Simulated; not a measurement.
## Collinear magnetic orders of GdCo2Ge2

A self-consistent run ends on one state, which hangs on the start. Several orders of GdCo2Ge2 are therefore started and their energies compared.

Program: an electronic-structure code. Level of theory: PBE with U = 6 eV on Gd f; plane-wave spin-polarised DFT, collinear, PAW, self-consistent single point; PAW set soft_1. Results are calculated unless marked as measured.

## 1. Set-up

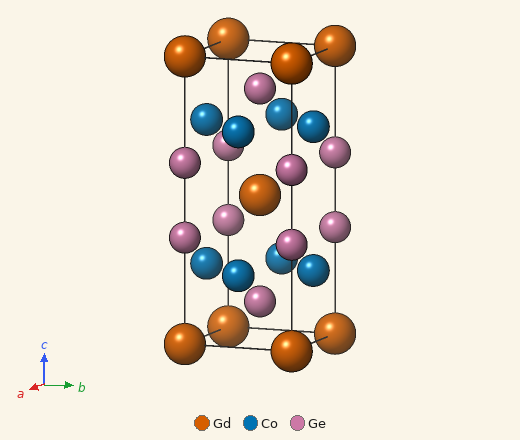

The starting structure, seen slightly off an axis (gadolinium orange, cobalt blue, germanium pink). This picture shows the conventional cell, with its axes. Some periodic images of atoms are drawn too.

## 2. Start 1: ferro +++

The first start has every moment pointing the same way.

input.yaml

```yaml
crystal:
  lattice:
    - [-1.995, 1.995, 5.05]
    - [1.995, -1.995, 5.05]
    - [1.995, 1.995, -5.05]
  atoms:
    - { symbol: Gd, position: [0.0, 0.0, 0.0], spin: 7.0 }
    - { symbol: Co, position: [0.25, 0.75, 0.5], spin: 2.0 }
    - { symbol: Co, position: [0.75, 0.25, 0.5], spin: 2.0 }
    - { symbol: Ge, position: [0.37005277, 0.37005277, 0.0] }
    - { symbol: Ge, position: [0.62994723, 0.62994723, 0.0] }
magnetization:
  spin_polarized: true
kpoints:
  mp_grid: { grid: [12, 12, 12] }
hamiltonian:
  xc: pbe
  hubbard:
    sites: [{ species: Gd, l: f, u_eff: 6.0 }]
    projectors: ortho-atomic
  pseudopotentials: { kind: paw, paw: { folder: soft_1 } }
scf:
  occupations: { method: fermi_dirac, width: 0.05 }
  lower_state_search: "off"
checkpoint:
  write: ground.run
  compress: false
  write_wavefunctions: false
  write_every: 100000
```

Started as:

```sh
$ dft run input.yaml --threads 4 --pin off --max-ram 8192MiB --backend cpu --events-out ev --progress --plain --runs-dir out
```

Numbers of over 12 decimals in the logs are rounded to 6 here.

Output:

```text
basis.fft_grid_basis auto: the FFT boxes are laid along the combinations [[1, 0, 1], [0, 1, 1], [0, 0, 1]] of the cell's own vectors, 3.990, 3.990 and 5.785 Å long. The dense box has 27×27×40 points. Along the cell's own vectors, as sized, it would have 40×40×40, 2.19 times as many. Of the 16 symmetry operations that the crystal satisfies within crystal.symmetry.tolerance (time reversal apart; of a slab, those that k [...]
Engine: dft, x86_64-unknown-linux-gnu
Pseudopotentials: kind: paw
Pseudopotential: Gd, paw, valence charge 18, recommended cutoff 420 eV (normal), soft_1/Gd.paw
Pseudopotential: Co, paw, valence charge 17, recommended cutoff 420 eV (normal), soft_1/Co.paw
Pseudopotential: Ge, paw, valence charge 14, recommended cutoff 420 eV (normal), soft_1/Ge.paw
Functional definition: PBE
  parameter kappa = 0.804
  parameter beta = 0.066725
  exchange = pbe_x(kappa = kappa, mu = beta*pi^2/3)
  correlation = pbe_c(beta = beta)
Crystal: 5 atoms, lattice volume = 80.397 Å³
Basis set: ecut = 420 eV, 1589 PW (Γ), FFT grids on a1+a3, a2+a3, a3
Bands: 55, of which v1, the nominal top of the filled ones, is band 40 counted from 1 (39 counted from 0)
Symmetry: 16 space group operations
Space group: I4/mmm (ITA 139), of the structure as read, at distance tolerance 4.3e-5 Å
Magnetic group: BNS 139.531 (UNI 1191), of the structure as read, at distance tolerance 4.3e-5 Å
k-points: 163 of 1728
Non-local potential: Gd, projectors of the file, l = 0: 3, l = 1: 2, l = 2: 2, l = 3: 3
Non-local potential: Co, projectors of the file, l = 0: 3, l = 1: 2, l = 2: 3, l = 3: 1
Non-local potential: Ge, projectors of the file, l = 0: 2, l = 1: 2, l = 2: 3, l = 3: 1
PAW form: soft (Blöchl's): semilocal exchange-correlation on the pseudo side does not see the compensation charge
PAW one-centre angular grid: Gd, 590 points (default); XC on 64 Gauss nodes
PAW one-centre angular grid: Co, 590 points (default); XC on 64 Gauss nodes
PAW one-centre angular grid: Ge, 590 points (default); XC on 64 Gauss nodes
Initial density: superposition of atomic densities (chi_scale 0.1, normalization cell, long waves kept (reshape's long-wave potential 0.00 eV rms))
Starting moments: Σ|m| = 11 μB on 3 of 5 sites
Initial wavefunctions: pseudopotential atomic-orbital guess
Functional: x = pbe(κ = 0.804, μ = 0.219515), c = pbe(β = 0.066725)
iter 1 solved again at ethr=1.71e-3 eV; its pass at ethr=3.10e-3 eV (dr2=1.37e0 eV) is discarded
SCF iter   1: F=—  HF=-28174.183795 eV  |F-HF|=—  |Δ(HF+E_count)|=         —  Δρ=1.90e-1 (↑1.58e-1 ↓1.90e-1)  dr2=1.37e0  dr2_m=2.20e1  M=9.820 μB ∫|m|=10.120 μB  β_m=0.30  ethr=1.71e-3  ⟨swp⟩=1.1  Hψ=80316  notcnv=0
preconditioner: auto → Kerker (q_TF=auto, 2.726 Å⁻¹)  [metal: Δε(μ)=0.000 eV  Ē_g=15.404 eV  σ=0.050 eV  W_gap=0.00  n_scr=32 (ndim 8)  ℏωp=32.6 eV  f_vac=0.000  D(μ)=4.67/eV (n_scr^D=36)]
spin=Collinear: Kerker preconditioning applied to the charge; magnetization (m = ρ↑ − ρ↓) channel mixes plain (no charge-response kernel on spin).
SCF iter   2: F=—  HF=-28175.693370 eV  |F-HF|=—  |Δ(HF+E_count)|=    1.51e0  Δρ=1.44e-1 (↑1.16e-1 ↓1.44e-1)  dr2=1.62e0  dr2_m=1.23e1  M=9.346 μB ∫|m|=9.661 μB  β_m=0.30  ethr=1.71e-3  ⟨swp⟩=2.5  Hψ=28157  notcnv=0
SCF iter   3: F=—  HF=-28176.624310 eV  |F-HF|=—  |Δ(HF+E_count)|=   9.31e-1  Δρ=1.01e-1 (↑8.74e-2 ↓1.01e-1)  dr2=5.02e-1  dr2_m=6.44e0  M=9.180 μB ∫|m|=9.521 μB  β_m=0.30  ethr=1.71e-3  ⟨swp⟩=2.0  Hψ=26926  notcnv=0  defer=1442
SCF iter   4: F=—  HF=-28177.079657 eV  |F-HF|=—  |Δ(HF+E_count)|=   4.55e-1  Δρ=7.28e-2 (↑6.96e-2 ↓7.28e-2)  dr2=1.11e-1  dr2_m=3.73e0  M=8.973 μB ∫|m|=9.323 μB  β_m=0.30  ethr=6.28e-4  ⟨swp⟩=3.1  Hψ=30452  notcnv=0  defer=1571
SCF iter   5: F=—  HF=-28177.304814 eV  |F-HF|=—  |Δ(HF+E_count)|=   2.25e-1  Δρ=5.45e-2 (↑5.45e-2 ↓5.24e-2)  dr2=1.75e-2  dr2_m=2.10e0  M=8.817 μB ∫|m|=9.173 μB  β_m=0.30  ethr=1.39e-4  ⟨swp⟩=2.8  Hψ=31611  notcnv=0  defer=1576
SCF iter   6: F=—  HF=-28177.478131 eV  |F-HF|=—  |Δ(HF+E_count)|=   1.73e-1  Δρ=4.27e-2 (↑4.27e-2 ↓3.72e-2)  dr2=5.56e-2  dr2_m=1.16e0  M=8.694 μB ∫|m|=9.055 μB  β_m=0.30  ethr=2.18e-5  ⟨swp⟩=2.5  Hψ=34103  notcnv=0  defer=1576
SCF iter   7: F=—  HF=-28177.557006 eV  |F-HF|=—  |Δ(HF+E_count)|=   7.89e-2  Δρ=3.29e-2 (↑3.29e-2 ↓3.04e-2)  dr2=6.52e-3  dr2_m=7.36e-1  M=8.541 μB ∫|m|=8.895 μB  β_m=0.30  ethr=2.18e-5  ⟨swp⟩=2.0  Hψ=31723  notcnv=0  defer=1578
SCF iter   8: F=—  HF=-28177.608071 eV  |F-HF|=—  |Δ(HF+E_count)|=   5.11e-2  Δρ=2.59e-2 (↑2.59e-2 ↓2.50e-2)  dr2=1.40e-3  dr2_m=4.77e-1  M=8.420 μB ∫|m|=8.763 μB  β_m=0.30  ethr=8.14e-6  ⟨swp⟩=2.9  Hψ=30529  notcnv=0  defer=1494
SCF iter   9: F=—  HF=-28177.642185 eV  |F-HF|=—  |Δ(HF+E_count)|=   3.41e-2  Δρ=2.23e-2 (↑1.95e-2 ↓2.23e-2)  dr2=7.06e-3  dr2_m=3.22e-1  M=8.319 μB ∫|m|=8.646 μB  β_m=0.30  ethr=1.75e-6  ⟨swp⟩=2.4  Hψ=33260  notcnv=0  defer=1441
[...]
spin-set hold released at iteration 10 (site moments contracting): the magnetisation degrees of freedom join the quasi-Newton model from the next iteration; the mixer history was flushed
[...]
SCF iter  16: F=—  HF=-28177.749623 eV  |F-HF|=—  |Δ(HF+E_count)|=   4.34e-4  Δρ=7.31e-4 (↑2.40e-4 ↓7.31e-4)  dr2=2.54e-4  dr2_m=1.33e-4  M=7.377 μB ∫|m|=7.489 μB  β_m=0.87  ethr=5.80e-7  ⟨swp⟩=2.0  Hψ=28705  notcnv=0  defer=1383
SCF iter  17: F=—  HF=-28177.749992 eV  |F-HF|=—  |Δ(HF+E_count)|=   3.69e-4  Δρ=4.76e-4 (↑4.76e-4 ↓9.22e-5)  dr2=1.47e-4  dr2_m=4.05e-5  M=7.333 μB ∫|m|=7.440 μB  β_m=0.93  ethr=3.17e-7  ⟨swp⟩=2.1  Hψ=29642  notcnv=0  defer=1383
SCF iter  18: F=—  HF=-28177.750037 eV  |F-HF|=—  |Δ(HF+E_count)|=   4.45e-5  Δρ=2.74e-4 (↑2.74e-4 ↓1.49e-4)  dr2=7.31e-5  dr2_m=1.28e-5  M=7.319 μB ∫|m|=7.423 μB  β_m=0.94  ethr=1.84e-7  ⟨swp⟩=2.3  Hψ=28110  notcnv=0  defer=1382
SCF iter  19: F=—  HF=-28177.750062 eV  |F-HF|=—  |Δ(HF+E_count)|=   2.51e-5  Δρ=6.24e-5 (↑6.24e-5 ↓5.94e-5)  dr2=1.96e-6  dr2_m=2.52e-6  M=7.305 μB ∫|m|=7.408 μB  β_m=0.97  ethr=9.14e-8  ⟨swp⟩=2.0  Hψ=19995  notcnv=0  defer=1382
SCF iter  20: F=—  HF=-28177.750073 eV  |F-HF|=—  |Δ(HF+E_count)|=   1.11e-5  Δρ=1.22e-4 (↑1.04e-4 ↓1.22e-4)  dr2=3.78e-5  dr2_m=1.18e-7  M=7.295 μB ∫|m|=7.397 μB  β_m=0.97  ethr=2.45e-9  ⟨swp⟩=2.5  Hψ=30570  notcnv=0  defer=1382
SCF iter  21: F=—  HF=-28177.750071 eV  |F-HF|=—  |Δ(HF+E_count)|=   2.16e-6  Δρ=2.86e-5 (↑2.86e-5 ↓2.51e-5)  dr2=2.30e-6  dr2_m=2.76e-8  M=7.292 μB ∫|m|=7.394 μB  β_m=0.83  ethr=2.45e-9  ⟨swp⟩=2.0  Hψ=28379  notcnv=0  defer=1382
SCF iter  22: F=—  HF=-28177.750071 eV  |F-HF|=—  |Δ(HF+E_count)|=   7.43e-8  Δρ=1.74e-5 (↑1.50e-5 ↓1.74e-5)  dr2=6.22e-7  dr2_m=3.36e-9  M=7.290 μB ∫|m|=7.391 μB  β_m=0.69  ethr=2.45e-9  ⟨swp⟩=2.0  Hψ=26352  notcnv=0  defer=1382
iter 23 met the thresholds in force, and the SCF goes on: an eigenvalue changes by 1.34 meV, over its tolerance of 0.50 meV (output.eigenvalues, Limitations)
SCF iter  23: F=-28177.750071 eV  HF=-28177.750071 eV  |F-HF|=8.88e-8  |Δ(HF+E_count)|=   7.51e-8  Δρ=6.62e-6 (↑5.38e-6 ↓6.62e-6)  dr2=9.45e-8  dr2_m=7.93e-10  M=7.290 μB ∫|m|=7.392 μB  β_m=0.70  ethr=1.25e-10  ⟨swp⟩=2.0  Hψ=45385  notcnv=0
SCF iter  24: F=-28177.750071 eV  HF=-28177.750071 eV  |F-HF|=8.45e-9  |Δ(HF+E_count)|=   6.02e-9  Δρ=1.97e-6 (↑1.97e-6 ↓1.92e-6)  dr2=9.84e-9  dr2_m=1.05e-10  M=7.290 μB ∫|m|=7.392 μB  ethr=1.18e-10  ⟨swp⟩=1.0  Hψ=36964  notcnv=0
SCF 1 converged in 24 iterations: F = -28177.750071 eV  dr2 = 9.84e-9
  greatest PAW one-centre occupation: 1.000 electrons in one spin orbital (limit 2), on the Co atom at site 2 (counted from 0), in its partial waves of l = 1
SCF converged after 24 iterations
an eigenvalue changed by more than its tolerance at an iteration that met the thresholds in force, so the SCF went on 1 time: the last check found none over its tolerance
Magnetization: 7.2904 μB (43.6452 up, 36.3548 down)
Absolute magnetization: 7.3912 μB (∫|ρ↑−ρ↓|, with the PAW one-centre terms)
Spin contamination: 0.0334 ħ² per cell (⟨S²⟩ above its minimum at these occupations)
Per-site moments (μB) at R_I (Å): [(7.094022, 1.283572), (0.044039, 0.963014), (0.044039, 0.963014), (-0.010010, 0.963014), (-0.010010, 0.963014)]
Free energy (F): -28177.750071 eV
Harris-Foulkes:  -28177.750071 eV  (|F-HF|=8.45e-9)
Internal energy: -28177.719097 eV  (E = F + TS)
E sigma→0 (E₀):  -28177.734584 eV
Entropy (-TS):   -0.030974 eV (-6.195 meV/atom)
Fermi energy:    15.336960 eV
--- Per-component energies (eV) ---
  E_band       = -698.331234
  E_kinetic    = 1136.557088
  E_local      = -12193.718792  (includes V_loc(G=0)·N_el)
  E_nonlocal   = 1759.112594
  E_hartree    = 5570.603561
  E_xc         = -547.562643
  E_vxc        = -589.622259  (∫ρ·V_xc dr)
  E_hubbard    = 0.114145  (on-site DFT+U / exact-exchange correction)
  E_vhub       = -20.844055  (the Hubbard potential's part of the band-sum identity)
  E_paw        = -13686.115046  (= ΣΔE_a)
  E_vpaw       = -1931.032920  (= ΣTr[D̂ρ^β])
  E_aug_tail   = -0.000012  (compensation charges beyond the density's cutoff)
  E_ewald      = -10216.709993
  E_smearing   = -0.030974  (= −TS)
  E_closure    = -0.000000  (closes the sum)
  Σ components = -28177.750071   (vs F -28177.750071, Δ=0.00e0)
Occupation matrices written to <dir>
```

Run time: 38 s. Hardware: 4 threads of Intel Xeon Platinum 8488C (Sapphire Rapids), shared host; peak memory 1.4 GiB; 2.3 min of CPU time.

Site moment by atom:

| atom | site moment (μB) |
| --- | --- |
| Gd1 | 7.09 |
| Co2 | 0.04 |
| Co3 | 0.04 |
| Ge4 | -0.01 |
| Ge5 | -0.01 |

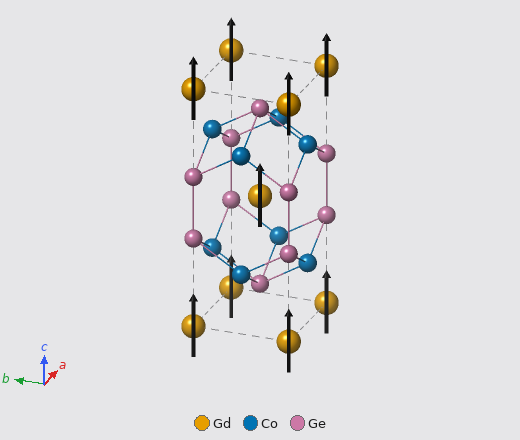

Site moment as arrows, the longest 7.09 μB. Up and down stand for the sign. Arrows give size and sign along the axis of quantisation, drawn up and down the page. Some periodic images of atoms are drawn too.

The run ends ferromagnetic, with moments up to 7.09 μB; some typed moments fell under 0.15 μB.

## 3. Order 2, typed as antiferro q=(1/2,1/2,1/2) +−+−−+

Wavevectors q are in fractions of the reciprocal vectors of the first cell as typed.

Now an order with opposed moments, at the same cutoff and smearing.

This order needs a doubled cell of 10 atoms.

input.yaml, the sections that differ from step 2:

```yaml
crystal:
  lattice:
    - [-3.99, 3.99, 10.1]
    - [0.0, 0.0, 10.1]
    - [0.0, 3.99, 0.0]
  atoms:
    - { symbol: Gd, position: [0.0, 0.0, 0.0], spin: 7.0 }
    - { symbol: Gd, position: [0.5, 0.0, 0.0], spin: -7.0 }
    - { symbol: Co, position: [0.5, 0.75, 0.5], spin: 2.0 }
    - { symbol: Co, position: [0.0, 0.75, 0.5], spin: -2.0 }
    - { symbol: Co, position: [0.0, 0.25, 0.5], spin: -2.0 }
    - { symbol: Co, position: [0.5, 0.25, 0.5], spin: 2.0 }
    - { symbol: Ge, position: [0.0, 0.37005277, 0.0] }
    - { symbol: Ge, position: [0.5, 0.37005277, 0.0] }
    - { symbol: Ge, position: [0.0, 0.62994723, 0.0] }
    - { symbol: Ge, position: [0.5, 0.62994723, 0.0] }
kpoints:
  mp_grid: { grid: [6, 12, 12] }
# magnetization, hamiltonian, scf, checkpoint: as in step 2
```

Output:

```text
[...]
Crystal: 10 atoms, lattice volume = 160.793 Å³
Basis set: ecut = 420 eV, 3145 PW (Γ)
Bands: 110, of which v1, the nominal top of the filled ones, is band 80 counted from 1 (79 counted from 0)
Symmetry: 8 space group operations
[...]
k-points: 172 of 864
[...]
Starting moments: Σ|m| = 22 μB on 6 of 10 sites
Starting magnetic order: antiferromagnet; a translation exchanges its spin sublattices: spin-degenerate at every k-point
[...]
SCF iter  21: F=-56355.520214 eV  HF=-56355.520214 eV  |F-HF|=2.95e-9  |Δ(HF+E_count)|=   6.35e-9  Δρ=1.14e-6 (↑1.14e-6 ↓1.14e-6)  dr2=9.19e-9  dr2_m=5.32e-10  M=0.000 μB ∫|m|=14.817 μB  ethr=5.00e-11  ⟨swp⟩=1.2  Hψ=37230  notcnv=0
SCF 1 converged in 21 iterations: F = -56355.520214 eV  dr2 = 9.19e-9
[...]
SCF converged after 21 iterations
[...]
Magnetization: 0.0000 μB (80.0000 up, 80.0000 down)
Absolute magnetization: 14.9376 μB (∫|ρ↑−ρ↓|, with the PAW one-centre terms)
[...]
Per-site moments (μB) at R_I (Å): [(7.118184, 1.283572), (-7.118184, 1.283572), (-3.28457383125787e-5, 0.963014), (3.284573831246403e-5, 0.963014), (3.284573831260803e-5, 0.963014), (-3.2845738312526616e-5, 0.963014), (0.00739128, 0.963014), (-0.00739128, 0.963014), (0.00739128, 0.963014), (-0.00739128, 0.963014)]
Free energy (F): -56355.520214 eV
[...]
Internal energy: -56355.464565 eV  (E = F + TS)
E sigma→0 (E₀):  -56355.492390 eV
Entropy (-TS):   -0.055649 eV (-5.565 meV/atom)
Fermi energy:    15.327862 eV
[...]
Occupation matrices written to <dir>
```

The job ended after 86 s (4 threads; peak memory 4.3 GiB; 5.6 min of CPU time).

Site moment by atom:

| atom | site moment (μB) |
| --- | --- |
| Gd1 | 7.12 |
| Gd2 | -7.12 |
| Co3 | 0.00 |
| Co4 | 0.00 |
| Co5 | 0.00 |
| Co6 | 0.00 |
| Ge7 | 0.01 |
| Ge8 | -0.01 |
| Ge9 | 0.01 |
| Ge10 | -0.01 |

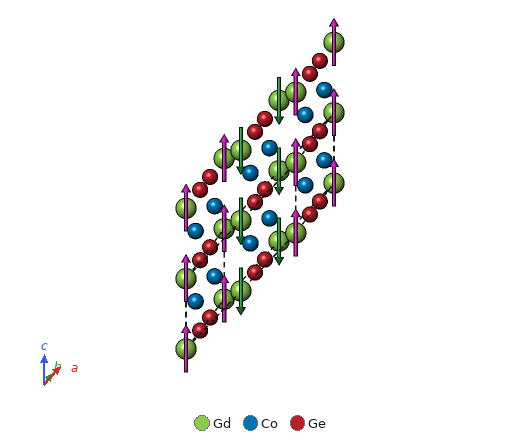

Site moment as arrows, the longest 7.12 μB. Up and down stand for the sign. Arrows give size and sign along the axis of quantisation, drawn up and down the page. The two directions have two colours. 1×1×2 cells are drawn. Some periodic images of atoms are drawn too.

The run ends antiferromagnetic, with moments up to 7.12 μB; some typed moments fell under 0.15 μB, 2.01 meV an atom below the first run in free energy.

## 4. Order 3, typed as antiferro q=(0,1/2,0) +−−++−

The density is converged from the given moments; the state reached depends on that start.

This order needs a doubled cell of 10 atoms.

This run holds the same structure in another cell (a 11.569 → 5.785 Å, b 10.100 → 11.569 Å, c 3.990 → 5.785 Å, α 90.0 → 139.7°, β 69.8 → 139.7°, γ 29.2 → 58.4°).

input.yaml, the sections that differ from step 3:

```yaml
crystal:
  lattice:
    - [-1.995, 1.995, 5.05]
    - [3.99, -3.99, 10.1]
    - [1.995, 1.995, -5.05]
  atoms:
    - { symbol: Gd, position: [0.0, 0.0, 0.0], spin: 7.0 }
    - { symbol: Gd, position: [0.0, 0.5, 0.0], spin: -7.0 }
    - { symbol: Co, position: [0.25, 0.375, 0.5], spin: -2.0 }
    - { symbol: Co, position: [0.25, 0.875, 0.5], spin: 2.0 }
    - { symbol: Co, position: [0.75, 0.125, 0.5], spin: 2.0 }
    - { symbol: Co, position: [0.75, 0.625, 0.5], spin: -2.0 }
    - { symbol: Ge, position: [0.37005277, 0.185026385, 0.0] }
    - { symbol: Ge, position: [0.37005277, 0.685026385, 0.0] }
    - { symbol: Ge, position: [0.62994723, 0.314973615, 0.0] }
    - { symbol: Ge, position: [0.62994723, 0.814973615, 0.0] }
kpoints:
  mp_grid: { grid: [12, 6, 12] }
# magnetization, hamiltonian, scf, checkpoint: as in step 3
```

Output:

```text
[...]
Crystal: 10 atoms, lattice volume = 160.793 Å³
Basis set: ecut = 420 eV, 3151 PW (Γ), FFT grids on a1+a3, a2+2a3, a3
Bands: 110, of which v1, the nominal top of the filled ones, is band 80 counted from 1 (79 counted from 0)
Symmetry: 4 space group operations
[...]
k-points: 242 of 864
[...]
Starting moments: Σ|m| = 22 μB on 6 of 10 sites
[...]
Free energy (F): -56355.501437 eV
[...]
Internal energy: -56355.442683 eV  (E = F + TS)
E sigma→0 (E₀):  -56355.472060 eV
Entropy (-TS):   -0.058754 eV (-5.875 meV/atom)
Fermi energy:    15.341614 eV
[...]
Occupation matrices written to <dir>
[key lines of the parts left out:]
SCF converged after 21 iterations
Magnetization: 0.0000 μB (80.0000 up, 80.0000 down)
```

Wall time 2 min (4 threads); peak memory 5.6 GiB; 7.6 min of CPU time.

Site moment by atom:

| atom | site moment (μB) |
| --- | --- |
| Gd1 | 7.09 |
| Gd2 | -7.09 |
| Co3 | 0.04 |
| Co4 | -0.04 |
| Co5 | -0.04 |
| Co6 | 0.04 |
| Ge7 | 0.00 |
| Ge8 | 0.00 |
| Ge9 | 0.00 |
| Ge10 | 0.00 |

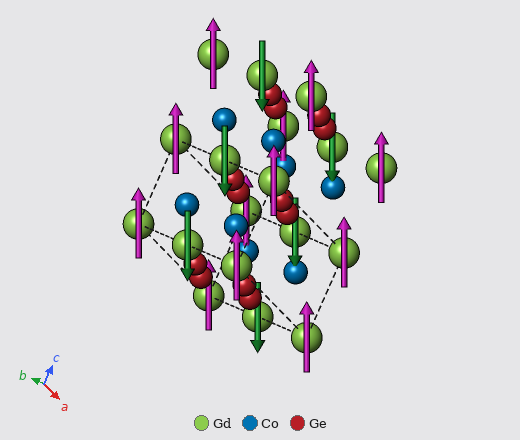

Site moment as arrows, the longest 7.09 μB. Up and down stand for the sign. Arrows give size and sign along the axis of quantisation, drawn up and down the page. The two directions have two colours. 1×1×2 cells are drawn. Some periodic images of atoms are drawn too.

The run ends antiferromagnetic, with moments up to 7.09 μB; some typed moments fell under 0.15 μB, 0.130 meV an atom below the first run in free energy.

## 5. Order 4, typed as antiferro q=(0,1/2,0) +−+−+−

The density is converged from the given moments; the state reached depends on that start.

The cell is doubled to 10 atoms to hold this order.

input.yaml: that of step 4 with these lines changed.

```diff
@@ -8,4 +8,4 @@
     - { symbol: Gd, position: [0.0, 0.5, 0.0], spin: -7.0 }
-    - { symbol: Co, position: [0.25, 0.375, 0.5], spin: -2.0 }
-    - { symbol: Co, position: [0.25, 0.875, 0.5], spin: 2.0 }
+    - { symbol: Co, position: [0.25, 0.375, 0.5], spin: 2.0 }
+    - { symbol: Co, position: [0.25, 0.875, 0.5], spin: -2.0 }
     - { symbol: Co, position: [0.75, 0.125, 0.5], spin: 2.0 }
```

Output:

```text
[...]
Crystal: 10 atoms, lattice volume = 160.793 Å³
Basis set: ecut = 420 eV, 3151 PW (Γ), FFT grids on a1+a3, a2+2a3, a3
Bands: 110, of which v1, the nominal top of the filled ones, is band 80 counted from 1 (79 counted from 0)
Symmetry: 2 space group operations
[...]
k-points: 242 of 864 (time reversal used)
[...]
Free energy (F): -56355.501437 eV
[...]
Internal energy: -56355.442682 eV  (E = F + TS)
E sigma→0 (E₀):  -56355.472060 eV
Entropy (-TS):   -0.058755 eV (-5.875 meV/atom)
Fermi energy:    15.341611 eV
[...]
Occupation matrices written to <dir>
[key lines of the parts left out:]
SCF converged after 31 iterations
Magnetization: 0.0000 μB (80.0000 up, 80.0000 down)
```

The job ended after 4.1 min (4 threads; peak memory 5.5 GiB).

The run ends antiferromagnetic, with moments up to 7.09 μB; some typed moments fell under 0.15 μB, 0.130 meV an atom below the first run in free energy.

(Part 1 of 2 ends here.)

[Logs and program files are shortened in this print: banners, set-up blocks, solver, clock and traceback lines can be left out without a mark of their own.]

[Logs are printed without paths, hosts, clocks, repeated set-up lines and the standing remarks that a program may print on its own settings, such as how far it seeks lower states.]

[Hosts, paths, dates, database ids (printed as entryN), source tags and the programs' standing remarks are cut or masked in the printed files.]

[Where a cell is said to come from a database of computed structures, the database is the Materials Project.]
